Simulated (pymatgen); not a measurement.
# Neutron powder lines of YAlCu

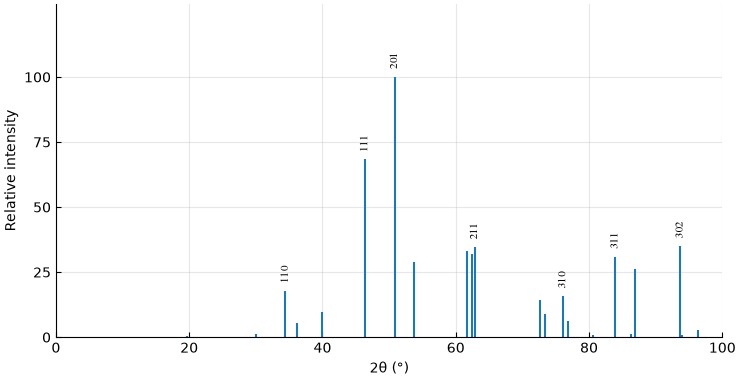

YAlCu (space group P6̄2m, No. 189), with a = 7.020 Å and c = 4.004 Å (computed by DFT). This is a computed pattern, not a measured one: kinematic neutron intensities for neutrons of 2.0775 Å from 0° to 100°, with B factors of 1.0 to 1.7 Å², nuclear scattering alone. Lines under 0.5 % of the strongest are left out.

The strongest line is (201) at 2θ = 50.81°, which by Bragg's law belongs to a spacing of 2.421 Å. The next strongest, (111) at 46.35°, reaches 68 % of it. Towards low angles the pattern ends with (100) at 19.68°, from planes 6.079 Å apart. (201) gathers 12 equivalent planes, which helps it to its height in a powder.

The nine strongest lines:

| 2θ (°) | d (Å) | hkl | planes | relative intensity |
| --- | --- | --- | --- | --- |
| 46.35 | 2.639 | 111 | 12 | 68 |
| 50.81 | 2.421 | 201 | 12 | 100 |
| 53.75 | 2.298 | 210 | 12 | 29 |
| 61.67 | 2.026 | 300 | 6 | 33 |
| 62.50 | 2.002 | 002 | 2 | 32 |
| 62.83 | 1.993 | 211 | 24 | 34 |
| 83.90 | 1.554 | 311 | 24 | 31 |
| 86.96 | 1.510 | 212 | 24 | 26 |
| 93.66 | 1.424 | 302 | 12 | 35 |

Cost of the run (pymatgen, neutron powder pattern, YAlCu): 1.5 s of wall time on 1 thread of Arm Neoverse V1, shared host.
